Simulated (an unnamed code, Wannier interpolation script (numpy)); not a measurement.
## Strain and the Hall conductivities of MnIr

Aim: follow the Hall conductivities of MnIr as the cell is strained.

Program: the unnamed code. Level of theory: PBE, plane waves, spinors with spin–orbit coupling; Wannier interpolation. Results are calculated unless marked as measured.

## 1. The starting structure

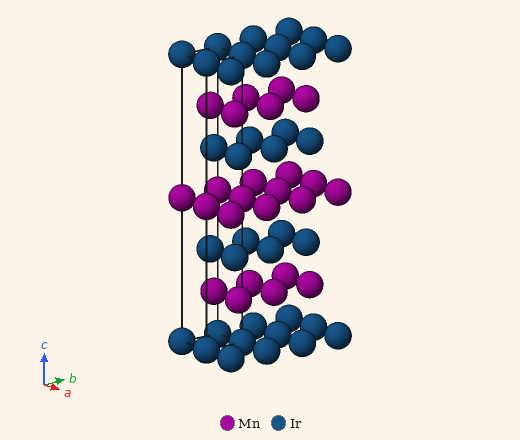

The cell as given, slightly off an axis (manganese purple, iridium blue). 2×3×1 cells are drawn. This picture shows the conventional cell, with its axes. Some periodic images of atoms are drawn too.

The cell is taken from the Materials Project. The cell comes from a database of computed structures and need not be a phase that has been made.

## 2. Self-consistent run, the unnamed code

Anomalous and spin Hall currents need spin–orbit coupling here, so the states are spinors from the start. The run fixes the density and the energy scale for the windows of the Wannier step. With the coupling on, the direction of the moments lowers the symmetry and decides which components may be finite. A path through the zone is solved too, as a test for the model.

Starting order: parallel moments, majority spin along (0.00, 0.00, 1.00).

input.yaml

```yaml
crystal:
  lattice:
    - [1.3245967099, 0.764756267, 4.2398614195]
    - [-1.3245967099, 0.764756267, 4.2398614195]
    - [0.0, -1.5295125341, 4.2398614195]
  atoms:
    - { symbol: Mn, position: [0.5, 0.5, 0.5], spin: 3.5, spin_axis: [0.0, 0.0, 1.0] }
    - { symbol: Ir, position: [0.0, 0.0, 0.0] }
kpoints:
  mp_grid: { grid: [9, 9, 9] }
  band_path:
    path:
      - [0.0, 0.0, 0.0]
      - [0.5, 0.5, 0.5]
      - [0.8116437351, 0.1883562649, 0.5]
      - [0.5, -0.1883562649, 0.1883562649]
      - [0.5, 0.0, 0.0]
      - [0.0, 0.0, 0.0]
    npoints: 15
scf:
  occupations: { method: fermi_dirac, width: 0.05 }
  n_extra_bands: 22
  max_iter: 120
hamiltonian:
  xc: pbe
  pseudopotentials: { kind: nc_fr }
magnetization:
  noncollinear: true
  spin_orbit: true
basis:
  ecutwfc: 1040.0
output:
  write_bands: true
  eigenvalues: true
checkpoint:
  write: ck
```

Launch:

```console
> dft run input.yaml --threads 2 --pin off --max-ram 5120MiB --backend cpu --events-out ev --progress --plain --runs-dir out
```

Numbers of over 12 decimals in the logs are rounded to 6 here.

Log:

```text
Warning: basis.ecutwfc = 1040 eV is below the records' recommended 1306.14654 eV, and the density's cutoff is lower with it unless basis.ecutrho_ratio is high enough to keep the records' density cutoff: compare with a run at a higher cutoff
[...]
k-point 0: bands = [... 28 lower, 21.2174, 21.3998, 21.9083, 21.9600, 22.4340, 22.5549, 23.4140, 23.4595, ... 18 higher]
  k-point 1: bands = [... 28 lower, 21.1766, 21.3567, 21.5171, 21.7660, 22.0000, 22.1399, 23.3197, 23.4879, ... 18 higher]
  k-point 2: bands = [... 28 lower, 21.0000, 21.2520, 21.4025, 21.6015, 22.0271, 22.2696, 23.0135, 23.1695, ... 18 higher]
  k-point 84: bands = [... 28 lower, 20.9609, 21.2379, 21.5935, 21.8209, 21.9519, 22.4197, 22.5492, 22.7327, ... 18 higher]
[key lines of the parts left out:]
SCF converged after 27 iterations
Magnetization: |M| = 1.4891 μB,  M = (-0.0000, -0.0000, +1.4891) μB
Free energy (F): -6102.499882 eV
Fermi energy:    22.625568 eV
```

It took 1.9 min on 2 threads of Arm Neoverse V2, shared host; peak memory 0.77 GiB.

Numbers from this step:

| Property | Result |
| --- | --- |
| Fermi energy | 22.63 eV |
| magnetization | 1.489 μB |

The run ends ferromagnetic, in the typed pattern.

The cutoff lies under the one recommended for these potentials, to save time; total energies need not be converged at it.

## 3. The Wannier set

Hall sums need up to millions of k-points, far too many to solve directly. Wannier functions carry the Hamiltonian from a coarse mesh to any point. States in the frozen window are kept exactly on the mesh, and the wide outer window gives the s and p orbitals states to project on.

Trial orbitals: Mn 4s, Mn 4p, Mn 3d, Ir 6s, Ir 6p and Ir 5d (36 spinor functions). The windows are counted from the Fermi energy of the run before: outer to 45.3 eV above it, frozen to 3.0 eV.

input.yaml, the sections that differ from step 2:

```yaml
kpoints:
  mp_grid: { grid: [9, 9, 9] }
checkpoint:
  read: ck
  post_process_only: true
output:
  wannier:
    kmesh: [6, 6, 6]
    projections:
      - { species: Mn, l: s, shell: 4 }
      - { species: Mn, l: p, shell: 4 }
      - { species: Mn, l: d, shell: 3 }
      - { species: Ir, l: s, shell: 6 }
      - { species: Ir, l: p, shell: 6 }
      - { species: Ir, l: d, shell: 5 }
    seedname: w
    disentanglement: { window: [12.37, 67.89], frozen_window: [12.37, 25.63] }
# crystal, scf, hamiltonian, magnetization, basis: as in step 2
```

Log:

```text
[...]
Mn: the file doesn't list 4p, so it is added from the neutral free atom
Ir: the file doesn't list 6p, so it is added from the neutral free atom
[...]
Crystal: 2 atoms, lattice volume = 25.770 Å³
Basis set: ecut = 1040 eV, 1949 PW (Γ), FFT grids on a1−a3, a2−a3, a3
Bands: 54, of which v1, the nominal top of the filled ones, is band 32 counted from 1 (31 counted from 0)
[...]
--- Band table (eV; the first three rows and the last of 85) ---
  k-point 0: bands = [... 28 lower, 21.2174, 21.3998, 21.9083, 21.9600, 22.4340, 22.5549, 23.4140, 23.4595, ... 18 higher]
  k-point 1: bands = [... 28 lower, 21.1766, 21.3567, 21.5171, 21.7660, 22.0000, 22.1399, 23.3197, 23.4879, ... 18 higher]
  k-point 2: bands = [... 28 lower, 21.0000, 21.2520, 21.4025, 21.6015, 22.0271, 22.2696, 23.0135, 23.1695, ... 18 higher]
  k-point 84: bands = [... 28 lower, 20.9609, 21.2379, 21.5935, 21.8209, 21.9519, 22.4197, 22.5492, 22.7327, ... 18 higher]
[key lines of the parts left out:]
Magnetization: |M| = 1.4891 μB,  M = (-0.0000, -0.0000, +1.4891) μB
Free energy (F): -6102.499882 eV
Fermi energy:    22.625568 eV
```

It took 12 min on 2 threads; peak memory 2.8 GiB; 24 min of CPU time.

The run warns that some states missed the solver's threshold; the test on the path below shows whether that reached the model.

The run wrote the overlaps, projections and energies for the next step.

## 4. Interpolation on dense meshes

Now the model is summed over the zone. Several meshes show the convergence; the finer ones use the symmetry of the state to skip equivalent points.

A script picks the subspace from the projections, lowers the spread by a short descent, and takes spin and orbital operators from the orthonormalised projections. Pairs of states closer than 0.02 eV are damped in the spin and orbital sums (the key broadening serves the optics alone). Meshes are rounded to multiples of the Wannier mesh, and the results are averaged over the point group, which imposes its zeros and equalities. The tops of the windows are set anew from the energies on the Wannier mesh. The key l_leaves_out drops the listed p shells from the orbital operator. Vectors are given as (σ_yz, σ_zx, σ_xy). The axis is that of the majority spin, which the programs print as a positive magnetization (up less down electrons); the magnetic moment of electrons points against their spin, so papers that count along it give the other sign.

berry.in

```
seed = w
model = projections
fermi_energy = 22.62557
temperature = 300
threads = 2
electrons = 16
moments = -0.000 -0.000 1.471  -0.000 -0.000 -0.054
meshes = 12 12 12  30 30 30  48 48 48
reduce_mesh = true
outer_window = 12.37 66.06
frozen_window = 12.37 25.63
subspace_iterations = 15
spread_steps = 150
start = atomic
l_leaves_out = 2 5  # p shells of the metals
broadening = 0.1
plane = -0.5 -0.5 -0.0  1 0 0  0 1 0
plane_points = 61
node_window = 0.2
node_mesh = 14
tight_binding_limit = true
bands_file = bands.tsv
path = 0 0 0  0.5 0.5 0.5  0.81164374 0.18835626 0.5  0.5 -0.18835626 0.18835626  0.5 -0 -0  0 0 0
check_window = 1.5
```

Launch:

```console
> python berry.py berry.in
```

Log:

```text
Wannier interpolation of Berry-phase quantities

 bands 86, functions 36, k-points 216 (6 6 6), neighbours 8
 states in the outer window: 62 to 69; frozen: 20 to 24
 subspace: Omega_I = 26.9912 A^2 after 15 iterations; least singular value of the projections 5.55e-02; spread descent 70 steps; share on the trial orbitals 0.9904
 total spread 43.5525 A^2
   n      centre (A)                     spread (A^2)
   1    0.0000    0.0000    6.3598     1.4996
   2    0.0000    0.0000    6.3598     1.5249
   3    0.0000    0.0000    6.3598     1.9221
   4    0.0000    0.0000    6.3598     1.9841
   5    0.0000    0.0000    6.3598     1.7716
   6    0.0000    0.0000    6.3598     1.8283
[...]
sums are averaged over 12 operations of the point group (6 with time reversal)
 Fermi level of the model for 16 electrons at 300 K: 22.6630 eV (+37 meV from the typed one)

 bands on the path within 1.5 eV of the Fermi level: miss against the run's own, r.m.s. 2.3 meV, largest 12 meV (1274 levels)
 model ready after 35 s

 anomalous Hall conductivity at the Fermi level (S/cm)
   mesh            T = 0: yz          zx          xy    |  T: yz          zx          xy       seconds   points summed
   12   12   12          0.0         0.0      -771.1  |         0.0         0.0      -183.6       2.4      1728
   30   30   30          0.0         0.0       615.5  |         0.0         0.0       -98.4       5.6      4104
   48   48   48          0.0         0.0      -227.4  |         0.0         0.0      -227.1      18.2     14040
 mesh 12 12 12: spin Hall z:xy x:yz y:zx     -86.1     660.6      73.3; orbital    4264.9    4078.6    4427.1; Nernst   0.000   0.000   0.515
 mesh 30 30 30: spin Hall z:xy x:yz y:zx    -194.1     635.0      23.8; orbital    4306.2    4118.3    4550.8; Nernst   0.000   0.000  -1.688
 mesh 48 48 48: spin Hall z:xy x:yz y:zx     -27.4     727.2     100.2; orbital    4335.2    4077.5    4526.3; Nernst   0.000   0.000  -2.052
 without the off-diagonal position elements, mesh 30 30 30, at T:         0.0         0.0      -103.6
 largest part removed by the averaging on the shifted mesh 12 12 12 (noise of model and mesh): ahc 205, shc 384, ohc 111

 at the Fermi level, T = 300 K: states below 15.992, density of states 2.064 /eV a cell
 anomalous Nernst conductivity yz zx xy (A/(m K)):     0.000     0.000    -2.052
 plasma energies xx yy zz (eV):    7.218    7.218    5.755
 spin moment of the model (muB):    0.000    0.000    1.512
 orbital moment about the atoms (muB):   0.0000   0.0000   0.0424
 spin Hall conductivity ((hbar/e) S/cm); rows current, columns field
   x      -317.0        0.0        0.0
             0.0      317.0      727.2
             0.0     -100.2        0.0
   y         0.0      317.0     -727.2
           317.0        0.0        0.0
           100.2        0.0        0.0
   z         0.0      -27.4        0.0
            27.4        0.0        0.0
             0.0        0.0        0.0
 orbital (atom-centred) Hall conductivity ((hbar/e) S/cm); rows current, columns field
   x       285.9        0.0        0.0
             0.0     -285.9     4077.5
             0.0    -4526.3        0.0
   y         0.0     -285.9    -4077.5
          -285.9        0.0        0.0
          4526.3        0.0        0.0
   z         0.0     4335.2        0.0
         -4335.2        0.0        0.0
             0.0        0.0        0.0
[...]
curvature map on 61 x 61 points: largest |Omega| x y z (A^2)      101.6      219.9      176.0

 touching points of neighbouring bands within 0.2 eV: 40 found (11 s; the search isn't exhaustive)
    k (fractional)              lower band  E-EF (eV)  Chern number
   0.4737   0.4737   0.4737       20      -0.087 line or unresolved
   0.4766   0.1242   0.4765       14      -0.080 line or unresolved
   0.1241   0.4766   0.4765       14      -0.080 line or unresolved
   0.4769   0.4769   0.1244       14      -0.080 line or unresolved
  -0.4737  -0.4737  -0.4737       20      -0.087 line or unresolved
  -0.4812   0.4279  -0.4091       19       0.179 line or unresolved
   0.4279  -0.4812  -0.4091       19       0.179 line or unresolved
  -0.4091  -0.4812   0.4279       19       0.179 line or unresolved
  -0.4812  -0.4091   0.4279       19       0.179 line or unresolved
   0.4278  -0.4091  -0.4812       19       0.180 line or unresolved
  -0.4091   0.4278  -0.4812       19       0.180 line or unresolved
   0.2422   0.2776  -0.4224       17      -0.175       +1
   0.2776   0.2422  -0.4224       17      -0.175       +1
   0.2778  -0.4222   0.2425       17      -0.175       +1
  -0.4222   0.2778   0.2425       17      -0.175       +1
   0.2424  -0.4222   0.2777       17      -0.175       +1
  -0.4222   0.2424   0.2777       17      -0.175       +1
  -0.4769  -0.4769  -0.1244       14      -0.080 line or unresolved
  -0.1241  -0.4766  -0.4765       14      -0.080 line or unresolved
  -0.4766  -0.1241  -0.4765       14      -0.080 line or unresolved
  -0.3955   0.2347   0.3069       16      -0.005       +1
   0.2347  -0.3955   0.3069       16      -0.005       +1
   0.2347   0.3069  -0.3956       16      -0.005       +1
   0.3069   0.2347  -0.3956       16      -0.005       +1
  -0.3955   0.3070   0.2349       16      -0.006       +1
   0.3070  -0.3955   0.2350       16      -0.006       +1
   0.4916   0.4916  -0.4830       19      -0.173 line or unresolved
   0.1688   0.1877  -0.4814       16      -0.106 line or unresolved
  -0.4815   0.1876   0.1687       16      -0.106 line or unresolved
   0.1876  -0.4815   0.1687       16      -0.106 line or unresolved
   0.4312  -0.1781   0.4311       13       0.123       +1
  -0.1781   0.4312   0.4311       13       0.123       +1
   0.4309   0.4309  -0.1780       13       0.124       +1
  -0.2613  -0.4506  -0.2613       19      -0.136       +1
  -0.4506  -0.2613  -0.2613       19      -0.136       +1
  -0.2613  -0.2613  -0.4505       19      -0.136       +1
  -0.2145  -0.2145   0.4510       16      -0.155       -1
  -0.2145   0.4510  -0.2145       16      -0.155       -1
   0.4510  -0.2145  -0.2145       16      -0.155       -1
  -0.1688  -0.1877   0.4814       16      -0.106 line or unresolved

 done after 85 s
```

Run time: 85 s. Hardware: 2 threads; peak memory 0.98 GiB.

Counting electrons on the dense mesh moves the Fermi energy by +37 meV from the typed one; the mesh and smearing of the self-consistent run and the miss of the model all enter. All sums of the script use the moved value.

The model follows the run's bands within 1.5 eV of the Fermi energy to 2.3 meV r.m.s. and 12 meV at worst, inside the 50 and 400 meV that were set as limits.

On the meshes from coarse to fine the Hall conductivity along the spin axis at 300 K reads -184, -98 and -227 S/cm. The last step changes it by about 57 %, so the sum is not converged.

On the meshes from coarse to fine the spin Hall component z:xy at 300 K reads -86, -194 and -27 (hbar/e) S/cm. The value is small, and the last step changes it by about 167.

T = 300 K, mesh [48, 48, 48]. The anomalous Hall conductivity, xy by shift of the Fermi energy, zero at the neutral filling:

```
shift of the Fermi energy (eV)  anomalous Hall conductivity, xy (S/cm)
                          -1.4                                    -600
                          -1.2                                    -701
                          -1.0                                     116
                          -0.8                                    1038
                          -0.6                                     451
                          -0.4                                     406
                          -0.2                                    -125
                           0.0                                    -227
                           0.2                                   -41.3
                           0.4                                    -996
                           0.6                                    -453
                           0.8                                    -510
                           1.0                                    -915
                           1.2                                    -732
                           1.4                                    -629
```

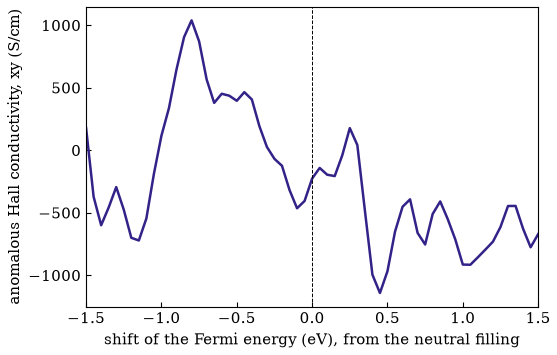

Anomalous Hall conductivity, xy against shift of the Fermi energy.

T = 300 K, mesh [48, 48, 48]. The spin Hall conductivity, z:xy by shift of the Fermi energy, zero at the neutral filling:

```
shift of the Fermi energy (eV)  spin Hall conductivity, z:xy ((hbar/e) S/cm)
                         -1.50                                          -180
                         -1.25                                           3.6
                         -1.00                                          65.8
                         -0.75                                           121
                         -0.50                                         -58.9
                         -0.25                                         -75.6
                          0.00                                         -27.4
                          0.25                                           519
                          0.50                                          1163
                          0.75                                           869
                          1.00                                          1099
                          1.25                                          1013
                          1.50                                           908
```

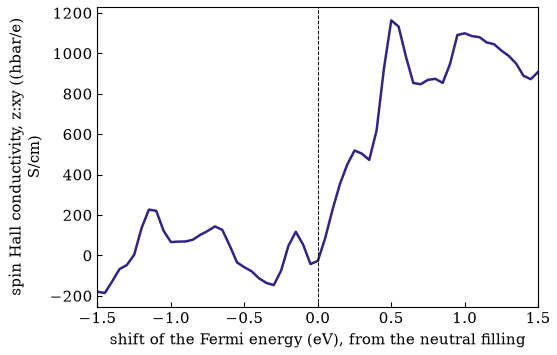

Spin Hall conductivity, z:xy against shift of the Fermi energy.

## 5. The state with spin–orbit coupling, the unnamed code

The cell is changed (volume strain +0.030, counted from the unstrained cell), and the chain is run anew.

Starting order: parallel moments, majority spin along (0.00, 0.00, 1.00).

The cell differs from the one that the last finished run ended in (a 4.507 → 4.552 Å, b 4.507 → 4.552 Å, c 4.507 → 4.552 Å).

input.yaml, the sections that differ from step 3:

```yaml
crystal:
  lattice:
    - [1.33771238, 0.7723286, 4.28184298]
    - [-1.33771238, 0.7723286, 4.28184298]
    - [0.0, -1.54465721, 4.28184298]
  atoms:
    - { symbol: Mn, position: [0.5, 0.5, 0.5], spin: 3.5, spin_axis: [0.0, 0.0, 1.0] }
    - { symbol: Ir, position: [0.0, 0.0, 0.0] }
kpoints:
  mp_grid: { grid: [9, 9, 9] }
  band_path:
    path:
      - [0.0, 0.0, 0.0]
      - [0.5, 0.5, 0.5]
      - [0.8116437351, 0.1883562649, 0.5]
      - [0.4999999999, -0.1883562646, 0.1883562648]
      - [0.4999999996, -2.0e-10, -4.0e-10]
      - [0.0, 0.0, 0.0]
    npoints: 15
output:
  write_bands: true
  eigenvalues: true
checkpoint:
  write: ck
# scf, hamiltonian, magnetization, basis: as in step 3
```

Launch:

```console
> dft run input.yaml --threads 2 --pin off --max-ram 5120MiB --backend cpu --events-out ev --progress --plain --runs-dir out
```

Log:

```text
[...]
Crystal: 2 atoms, lattice volume = 26.543 Å³
Basis set: ecut = 1040 eV, 1979 PW (Γ), FFT grids on a1−a3, a2−a3, a3
Bands: 54, of which v1, the nominal top of the filled ones, is band 32 counted from 1 (31 counted from 0)
Symmetry: 6 space group operations + 6 with time reversal
[...]
k-points: 85 of 729 (time reversal used)
[...]
k-point 0: bands = [... 28 lower, 20.5404, 20.7479, 21.0461, 21.1134, 21.6466, 21.7796, 22.6044, 22.7359, ... 18 higher]
  k-point 1: bands = [... 28 lower, 20.4716, 20.5561, 20.8066, 20.9686, 21.1477, 21.4558, 22.6118, 22.6765, ... 18 higher]
  k-point 2: bands = [... 28 lower, 20.2503, 20.5242, 20.7401, 20.7794, 21.3749, 21.4131, 22.2969, 22.3706, ... 18 higher]
  k-point 84: bands = [... 28 lower, 20.1266, 20.3834, 20.7759, 21.0032, 21.1808, 21.6950, 21.8171, 22.0727, ... 18 higher]
[key lines of the parts left out:]
SCF converged after 25 iterations
Magnetization: |M| = 1.7158 μB,  M = (+0.0000, -0.0000, +1.7158) μB
Free energy (F): -6102.507268 eV
Fermi energy:    21.841639 eV
```

Run time: 2 min. Hardware: 2 threads; peak memory 0.79 GiB.

Read from the output:

- Fermi energy: 21.84 eV
- magnetization: 1.716 μB

The run ends ferromagnetic, in the typed pattern.

(Continued in part 2 of 2.)

[Logs and program files are shortened in this print: banners, set-up blocks, solver, clock and traceback lines can be left out without a mark of their own.]

[Logs are printed without paths, hosts, clocks, repeated set-up lines and the standing remarks that a program may print on its own settings, such as how far it seeks lower states.]

[Hosts, paths, dates, database ids (printed as entryN), source tags and the programs' standing remarks are cut or masked in the printed files.]

[Where a cell is said to come from a database of computed structures, the database is the Materials Project.]

[Lattice constants of own cells that a recipe calls measured were typed without a cited source.]
